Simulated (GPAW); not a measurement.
TlBr (Pm-3m), treated twice.

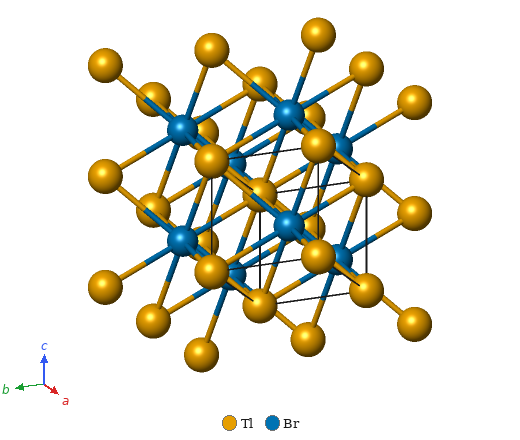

The structure (thallium orange, bromine blue). 2×2×2 cells are drawn. Some periodic images of atoms are drawn too.

```cif
data_structure
_symmetry_space_group_name_H-M 'P 1'
_symmetry_Int_Tables_number 1
_cell_length_a 3.9800
_cell_length_b 3.9800
_cell_length_c 3.9800
_cell_angle_alpha 90.000
_cell_angle_beta 90.000
_cell_angle_gamma 90.000
_cell_volume 63.04
loop_
_atom_site_label
_atom_site_type_symbol
_atom_site_fract_x
_atom_site_fract_y
_atom_site_fract_z
_atom_site_occupancy
Tl1 Tl 0.00000 0.00000 0.00000 1
Br2 Br 0.50000 0.50000 0.50000 1
```

The cell and positions come from the Crystallography Open Database and are kept as given unless a step says otherwise. Spin-orbit coupling is left out unless a run names it.

The first (GPAW, G0W0 on PBE, PAW, 4×4×4 mesh, 143 bands, screening to 100 eV, Godby-Needs plasmon pole) moved the gap on the mesh from 1.81 eV to 2.69 eV.

Q: What gap does the second give (GPAW, G0W0 on PBE, PAW, 4×4×4 mesh, 143 bands, screening to 100 eV, full frequency, Hilbert transform)?

2.71 eV, that is +0.02 eV from the first. These two treatments agree here; that need not hold for other pole counts or grids.

These stock PAW sets were not made for GW; the filled d or f shell of Br lies in the frozen core, which bears on start and correction.

In the G0W0 run levels were corrected at 2 k points alone, so a gap called «on the mesh» is the least over those, and an edge elsewhere would be missed.

Measured cost of this study's runs, whether or not they are used above (GPAW, PBE, TlBr, 2 atoms, k-mesh 4×4×4, cutoff 450 eV), all on 4 MPI ranks of Arm Neoverse V2, shared host:

| run | bands | screening cutoff | frequencies | wall time |
| --- | --- | --- | --- | --- |
| states at fixed density | 153 | – | – | 9.7 s |
| G0W0 | 143 | 100 eV | plasmon pole | 24 s |
| G0W0 | 143 | 100 eV | full frequency | 52 s |

Each time is that of one step. Some steps read the files of earlier runs, which need not all be listed here.

[Paths, hosts, dates, memory and timing lines, banners, echoed tables and standing remarks are left out of the program output.]

[Logs are printed without paths, hosts, clocks, repeated set-up lines and the standing remarks that a program may print on its own settings, such as how far it seeks lower states.]

[Runs of the session that timed out or met a known fault of the program may be left out.]

[Hosts, paths, dates, database ids (printed as entryN), source tags and the programs' standing remarks are cut or masked in the printed files.]
